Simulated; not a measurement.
# NiO (Fm-3m): energies of magnetic orders

Which of a few magnetic orders of NiO (Fm-3m) is lowest at one geometry?

Method: DFT PBE+U (U_eff = 6.2 eV on Ni 3d), scalar-relativistic, plane waves, PAW.

1 further run of the same task is left out (it didn't finish).

## (1) Starting point

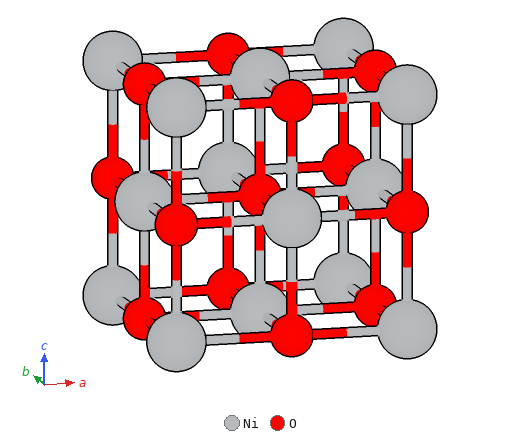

Start, viewed slightly off an axis; nickel light grey, oxygen red. Atoms on the faces are drawn again on the opposite ones. The cell drawn here is the conventional one.

Coordinates:

```xyz
2
Lattice="0.0000 2.1338 2.1338 2.1338 0.0000 2.1338 2.1338 2.1338 0.0000" Properties=species:S:1:pos:R:3 pbc="T T T"
Ni    0.0000    0.0000    0.0000
O     2.1338    2.1338    2.1338
```

An earlier run at PBE+U (U_eff = 6.2 eV on Ni 3d) left this cell at 9.715 Å³/atom and 0.02 GPa (10×10×10 mesh).

## (2) Coarse mesh, to find the state of the open shells

input.yaml

```yaml
crystal:
  lattice:
    - [0.0, 2.1337896542, -2.1337896542]
    - [0.0, 2.1337896542, 2.1337896542]
    - [4.2675793084, 0.0, 0.0]
  atoms:
    - { symbol: Ni, position: [0.0, 0.0, 0.0], spin: 2.0 }
    - { symbol: O, position: [0.0, 1.0, 0.5] }
    - { symbol: Ni, position: [0.5, 0.5, 0.5], spin: -2.0 }
    - { symbol: O, position: [0.5, 1.5, 1.0] }
basis:
  ecutwfc: 420
  ecutrho_ratio: 4
kpoints:
  mp_grid: { grid: [5, 5, 3] }
hamiltonian:
  xc: pbe
  hubbard: { sites: [{ species: Ni, l: d, u_eff: 6.2 }] }
scf:
  occupations: { method: gaussian, width: 0.05 }
output:
  forces: true
  stress: true
  eigenvalues: true
  populations: true
  hubbard: { sites: [{ species: Ni, l: d }] }
magnetization:
  spin_polarized: true
```

Run with:

```bash
$ dft run input.yaml --threads 2 --pin off --max-ram 5120MiB --backend cpu --events-out ev --progress --plain --runs-dir out
```

The program printed:

```text
Warning: RAYON_NUM_THREADS=2 ignored (pool sized by the plan → 2); use --threads N
Ni: projections on atomic orbitals take those of the free atom [Ne] 3s2 3p6 3d8 4s2, of charge +0.00 (hamiltonian.pseudopotentials.projection_atoms); the dataset's partial waves leave at most 1.6e-6 of an orbital's norm unspanned inside its sphere
O: projections on atomic orbitals take those of the free atom [He] 2s2 2p4, of charge +0.00 (hamiltonian.pseudopotentials.projection_atoms); the dataset's partial waves leave at most 1.9e-8 of an orbital's norm unspanned inside its sphere
Engine: dft, x86_64-unknown-linux-gnu
Pseudopotentials: kind: paw
Pseudopotential: Ni, paw, valence charge 18, recommended cutoff 420 eV (normal), Ni.paw
Pseudopotential: O, paw, valence charge 6, recommended cutoff 420 eV (normal), O.paw
Functional definition: PBE
  parameter kappa = 0.804
  parameter beta = 0.06672455060314922
  exchange = pbe_x(kappa = kappa, mu = beta*pi^2/3)
  correlation = pbe_c(beta = beta)
Crystal: 4 atoms, lattice volume = 38.861 Å³
Basis set: ecut = 420 eV, 727 PW (Γ), exchange–correlation on 48×48×60 points (8 copies of the dense FFT grid, shifted against one another)
Bands: 32, of which v1, the nominal top of the filled ones, is band 24 counted from 1 (23 counted from 0)
Symmetry: 16 space group operations
Space group: P4/mmm (ITA 123), of the structure as read, at distance tolerance 3.4e-5 Å
Magnetic group: BNS 123.350 (UNI 1010), of the structure as read, at distance tolerance 3.4e-5 Å
k-points: 12 of 75
Non-local potential: Ni, projectors of the file, l = 0: 3, l = 1: 2, l = 2: 3, l = 3: 1
Non-local potential: O, projectors of the file, l = 0: 2, l = 1: 2, l = 2: 1
PAW form: soft (Blöchl's): semilocal exchange-correlation on the pseudo side does not see the compensation charge
PAW one-centre angular grid: Ni, 590 points (default); XC on 64 Gauss nodes
PAW one-centre angular grid: O, 110 points (default); XC on 64 Gauss nodes
Initial density: superposition of atomic densities (chi_scale 0.1, normalization cell, long waves kept (reshape's long-wave potential 0.00 eV rms))
Starting moments: Σ|m| = 4 μB on 2 of 4 sites
Starting magnetic order: antiferromagnet; a translation exchanges its spin sublattices: spin-degenerate at every k-point
Initial wavefunctions: pseudopotential atomic-orbital guess
Functional: x = pbe(κ = 0.804, μ = 0.2195149727645171), c = pbe(β = 0.06672455060314922)
SCF iter   1: F=—  HF=-12812.377883 eV  |F-HF|=—  |Δ(HF+E_count)|=         —  Δρ=2.96e-1 (↑2.96e-1 ↓2.96e-1)  dr2=7.27e1  dr2_m=1.02e1  M=0.000 μB ∫|m|=0.907 μB  β_m=0.30  ethr=3.10e-3  ⟨swp⟩=5.1  Hψ=1385  notcnv=0  defer=1
preconditioner: auto → Kerker (q_TF=auto, 2.826 Å⁻¹)  [metal: Δε(μ)=0.014 eV  Ē_g=14.506 eV  σ=0.050 eV  W_gap=0.15  n_scr=14 (ndim 8)  ℏωp=33.7 eV  f_vac=0.000  D(μ)=4.11/eV (n_scr^D=48)]
spin=Collinear: Kerker preconditioning applied to the charge; magnetization (m = ρ↑ − ρ↓) channel mixes plain (no charge-response kernel on spin).
SCF iter   2: F=—  HF=-12804.941689 eV  |F-HF|=—  |Δ(HF+E_count)|=    7.44e0  Δρ=7.28e-2 (↑7.28e-2 ↓7.28e-2)  dr2=1.85e0  dr2_m=6.10e-1  M=0.000 μB ∫|m|=3.303 μB  β_m=1.00  ethr=3.10e-3  ⟨swp⟩=3.8  Hψ=988  notcnv=0  defer=34
SCF iter   3: F=—  HF=-12805.954664 eV  |F-HF|=—  |Δ(HF+E_count)|=    1.01e0  Δρ=4.87e-2 (↑4.87e-2 ↓4.87e-2)  dr2=1.02e0  dr2_m=1.51e-1  M=0.000 μB ∫|m|=3.678 μB  β_m=1.00  ethr=3.10e-3  ⟨swp⟩=3.2  Hψ=766  notcnv=0  defer=31
SCF iter   4: F=—  HF=-12807.645297 eV  |F-HF|=—  |Δ(HF+E_count)|=    1.69e0  Δρ=4.40e-2 (↑4.40e-2 ↓4.40e-2)  dr2=1.78e0  dr2_m=6.74e-2  M=0.000 μB ∫|m|=3.454 μB  β_m=0.30  ethr=2.12e-3  ⟨swp⟩=3.1  Hψ=834  notcnv=0  defer=41
SCF iter   5: F=—  HF=-12808.071571 eV  |F-HF|=—  |Δ(HF+E_count)|=   4.26e-1  Δρ=1.50e-2 (↑1.50e-2 ↓1.50e-2)  dr2=7.77e-2  dr2_m=4.97e-2  M=0.000 μB ∫|m|=3.745 μB  β_m=1.00  ethr=2.12e-3  ⟨swp⟩=2.6  Hψ=682  notcnv=0  defer=35
SCF iter   6: F=—  HF=-12808.664906 eV  |F-HF|=—  |Δ(HF+E_count)|=   5.93e-1  Δρ=1.32e-2 (↑1.32e-2 ↓1.32e-2)  dr2=1.81e-1  dr2_m=1.04e-2  M=0.000 μB ∫|m|=3.787 μB  β_m=1.00  ethr=1.62e-4  ⟨swp⟩=2.2  Hψ=556  notcnv=0  defer=39
SCF iter   7: F=—  HF=-12808.986425 eV  |F-HF|=—  |Δ(HF+E_count)|=   3.22e-1  Δρ=6.55e-3 (↑6.55e-3 ↓6.55e-3)  dr2=5.48e-2  dr2_m=1.08e-3  M=0.000 μB ∫|m|=3.795 μB  β_m=0.30  ethr=1.62e-4  ⟨swp⟩=2.0  Hψ=581  notcnv=0  defer=39
Mixer restart at iter 7: flushing history
spin-set hold released at iteration 7 (site moments contracting): the magnetisation degrees of freedom join the quasi-Newton model from the next iteration; the mixer history was flushed
SCF iter   8: F=—  HF=-12809.191011 eV  |F-HF|=—  |Δ(HF+E_count)|=   2.05e-1  Δρ=4.64e-3 (↑4.64e-3 ↓4.64e-3)  dr2=2.40e-2  dr2_m=2.46e-3  M=0.000 μB ∫|m|=3.804 μB  β_m=0.65  ethr=1.14e-4  ⟨swp⟩=2.1  Hψ=656  notcnv=0  defer=43
SCF iter   9: F=—  HF=-12809.438033 eV  |F-HF|=—  |Δ(HF+E_count)|=   2.47e-1  Δρ=5.35e-3 (↑5.35e-3 ↓5.35e-3)  dr2=2.58e-2  dr2_m=2.99e-3  M=0.000 μB ∫|m|=3.837 μB  β_m=0.61  ethr=5.00e-5  ⟨swp⟩=2.2  Hψ=720  notcnv=0  defer=43
SCF iter  10: F=—  HF=-12809.432234 eV  |F-HF|=—  |Δ(HF+E_count)|=   5.80e-3  Δρ=1.77e-3 (↑1.77e-3 ↓1.77e-3)  dr2=1.47e-3  dr2_m=5.51e-4  M=0.000 μB ∫|m|=3.834 μB  β_m=0.79  ethr=5.00e-5  ⟨swp⟩=2.1  Hψ=665  notcnv=0  defer=45
SCF iter  11: F=—  HF=-12809.432378 eV  |F-HF|=—  |Δ(HF+E_count)|=   1.44e-4  Δρ=4.36e-4 (↑4.36e-4 ↓4.36e-4)  dr2=1.46e-4  dr2_m=3.70e-6  M=0.000 μB ∫|m|=3.832 μB  β_m=0.90  ethr=3.06e-6  ⟨swp⟩=2.1  Hψ=506  notcnv=0  defer=45
SCF iter  12: F=—  HF=-12809.432406 eV  |F-HF|=—  |Δ(HF+E_count)|=   2.86e-5  Δρ=2.32e-4 (↑2.32e-4 ↓2.32e-4)  dr2=3.95e-5  dr2_m=2.56e-6  M=0.000 μB ∫|m|=3.831 μB  β_m=0.93  ethr=3.05e-7  ⟨swp⟩=2.0  Hψ=517  notcnv=0  defer=45
SCF iter  13: F=—  HF=-12809.432404 eV  |F-HF|=—  |Δ(HF+E_count)|=   2.54e-6  Δρ=4.68e-5 (↑4.68e-5 ↓4.68e-5)  dr2=1.42e-6  dr2_m=5.59e-9  M=0.000 μB ∫|m|=3.831 μB  β_m=0.88  ethr=8.24e-8  ⟨swp⟩=2.1  Hψ=529  notcnv=0  defer=45
SCF iter  14: F=—  HF=-12809.432404 eV  |F-HF|=—  |Δ(HF+E_count)|=   1.35e-7  Δρ=1.08e-5 (↑1.08e-5 ↓1.08e-5)  dr2=1.15e-7  dr2_m=3.61e-9  M=0.000 μB ∫|m|=3.831 μB  β_m=0.94  ethr=2.97e-9  ⟨swp⟩=2.0  Hψ=627  notcnv=0  defer=45
SCF iter  15: F=-12809.432404 eV  HF=-12809.432404 eV  |F-HF|=5.11e-9  |Δ(HF+E_count)|=   6.24e-8  Δρ=2.18e-6 (↑2.18e-6 ↓2.18e-6)  dr2=5.85e-9  dr2_m=1.51e-10  M=0.000 μB ∫|m|=3.831 μB  ethr=2.08e-10  ⟨swp⟩=8.9  Hψ=1655  notcnv=0
SCF 1 converged in 15 iterations: F = -12809.432404 eV  dr2 = 5.85e-9
Symmetry: 4 space group operations
k-points: 24 of 75
Initial density: read from a saved state, or passed on in memory by an earlier SCF of this step, an earlier step, the calling program or the single point that the run made first
Starting moments: Σ|m| = 4 μB on 2 of 4 sites; this step starts from the density that it was given
Initial wavefunctions: those read from a saved state, or passed on in memory by an earlier step or the calling program
the translation (0.5, 0.5, 0.5) carries every atom to within crystal.symmetry.tolerance of an atom of its element with the starting moment reversed, but both spin channels are solved: the run starts from a saved state that isn't shown to keep it, or this solve from the single point that its walk made first
iter 1 solved again at ethr=1.22e-11 eV; its pass at ethr=2.08e-6 eV (dr2=5.86e-9 eV) is discarded
SCF iter   1: F=—  HF=-12809.432404 eV  |F-HF|=—  |Δ(HF+E_count)|=         —  Δρ=2.18e-6 (↑2.18e-6 ↓2.18e-6)  dr2=5.86e-9  dr2_m=1.51e-10  M=0.000 μB ∫|m|=3.831 μB  ethr=1.22e-11  ⟨swp⟩=1.0  Hψ=6882  notcnv=0
preconditioner: auto → none  [insulator: Δε(μ)=2.228 eV  Ē_g=14.555 eV  σ=0.050 eV  W_gap=1.00  n_scr=14 (ndim 8)  ℏωp=33.7 eV  f_vac=0.000  D(μ)=0.00/eV (n_scr^D=0)  ε∞_Penn≈6.4]
SCF converged after 15 iterations
Magnetization: 0.0000 μB (24.0000 up, 24.0000 down)
Absolute magnetization: 3.8369 μB (∫|ρ↑−ρ↓|, with the PAW one-centre terms)
Spin contamination: 2.0018 ħ² per cell (⟨S²⟩ above its minimum at these occupations)
Per-site moments (μB) at R_I (Å): [(1.744425479452607, 0.8801882323575), (-0.0666388341520114, 0.8801882323575), (-1.744425479452607, 0.8801882323575), (0.06663883415201137, 0.8801882323575)]
Free energy (F): -12809.432404 eV
Harris-Foulkes:  -12809.432404 eV  (|F-HF|=5.11e-9)
Internal energy: -12809.432404 eV  (E = F + TS)
E sigma→0 (E₀):  -12809.432404 eV
Fermi energy:    13.409874 eV
--- Per-component energies (eV) ---
  E_band       = -772.276767
  E_kinetic    = 895.644294
  E_local      = -8188.497528  (includes V_loc(G=0)·N_el)
  E_nonlocal   = 1378.817216
  E_hartree    = 3355.217954
  E_xc         = -310.973299
  E_vxc        = -398.735948  (∫ρ·V_xc dr)
  E_hubbard    = 1.401329  (on-site DFT+U / exact-exchange correction)
  E_vhub       = -48.205050  (the Hubbard potential's part of the band-sum identity)
  E_paw        = -3577.543144  (= ΣΔE_a)
  E_vpaw       = -1121.744511  (= ΣTr[D̂ρ^β])
  E_aug_tail   = 0.005607  (compensation charges beyond the density's cutoff)
  E_ewald      = -6363.504833
  E_smearing   = -0.000000  (= −TS)
  E_closure    = 0.000000  (closes the sum)
  Σ components = -12809.432404   (vs F -12809.432404, Δ=0.00e0)
--- Forces (eV/Å), atoms counted from 1 ---
  atom   1  Ni     0.00000000     0.00000000     0.00000000
  atom   2  O      0.00000000     0.00000000     0.00000000
  atom   3  Ni     0.00000000     0.00000000    -0.00000000
  atom   4  O      0.00000000     0.00000000    -0.00000000
  max |Σ_I F_I| component: 3.94e-30 eV/Å
--- Stress (GPa, compression-positive) ---
        0.190887       0.000000       0.000000
        0.000000       0.143571       0.000000
        0.000000       0.000000       0.143571
  P = ⅓ Tr σ = 0.1593 GPa (1.593 kbar)
--- Band table (eV; the first three rows and the last of 24) ---
  k-point 0 ↑: bands = ["-92.1764", "-89.9161", "-52.5438", "-52.5340", "-52.5340", "-50.3343", "-50.3264", "-50.3264", "-6.0332", "-4.7480", "6.1895", "6.3733", "6.5782", "7.0919", "7.0919", "7.1735", "7.5789", "8.4514", "8.4514", "9.7985", "9.7985", "11.1261", "11.1338", "11.1338", "14.5229", "14.9628", "15.1451", "18.9114", "23.6894", "24.9890", "29.2076", "29.2076"]
[... 3 lines left out ...]
Occupation matrices written to <dir>
--- Löwdin populations: 4 sites ---
  site symbol       q [e]    m [muB]
     0     Ni     16.7716     1.7569
     1      O      7.1018    -0.0857
     2     Ni     16.7716    -1.7569
     3      O      7.1018     0.0857
  spilling = 0.005272 (of n_electrons = 48.000000)
--- Occupation matrices: 2 shells (run DFT+U table (all-electron-ortho-atomic); ε = 5.84e-4) ---
  Ni0 d_3D: site group Oh (m-3m); on the run's cell D4h (4/mmm)
  Ni0 d_3D up     Tr n = 4.9922  λ = 0.998 0.998 0.999 0.999 0.999  [2× z2 0.50 (Eg 1.00) Eg(1.00)/A1g(0.50) | 3× xz 0.33 (T2g 1.00) T2g(1.00)/Eg(0.67)]
  Ni0 d_3D dn     Tr n = 3.2348  λ = 0.119 0.122 0.998 0.998 0.998  [x2-y2 0.75 (Eg 1.00) Eg(1.00)/A1g(1.00) | z2 0.75 (Eg 1.00) Eg(1.00)/B2g(1.00) | 3× xz 0.33 (T2g 1.00) T2g(1.00)/Eg(0.67)]
  Ni2 d_3D: site group Oh (m-3m); on the run's cell D4h (4/mmm)
  Ni2 d_3D up     Tr n = 3.2348  λ = 0.119 0.122 0.998 0.998 0.998  [x2-y2 0.75 (Eg 1.00) Eg(1.00)/A1g(1.00) | z2 0.75 (Eg 1.00) Eg(1.00)/B2g(1.00) | 3× xz 0.33 (T2g 1.00) T2g(1.00)/Eg(0.67)]
  Ni2 d_3D dn     Tr n = 4.9922  λ = 0.998 0.998 0.999 0.999 0.999  [2× z2 0.50 (Eg 1.00) Eg(1.00)/A1g(0.50) | 3× xz 0.33 (T2g 1.00) T2g(1.00)/Eg(0.67)]
  Tr n, λ and their labels are of the run-group-symmetrised matrices; stabiliser: 32 of 64 elements of G0×{1,Θ} (closed), max defect 2.5e-15 at τ = 1.2e-4
```

It took 7.2 s on 2 threads of Intel Xeon at 2.50GHz (Skylake/Cascade Lake), shared host; peak memory 0.44 GiB.

Result: volume 9.715 Å³/atom, pressure 0.16 GPa, gap on the mesh 2.23 eV, moments in the atoms' spheres Ni 1.74, -1.74; O -0.07, 0.07 μB.

(Part 1 of 4 ends here.)
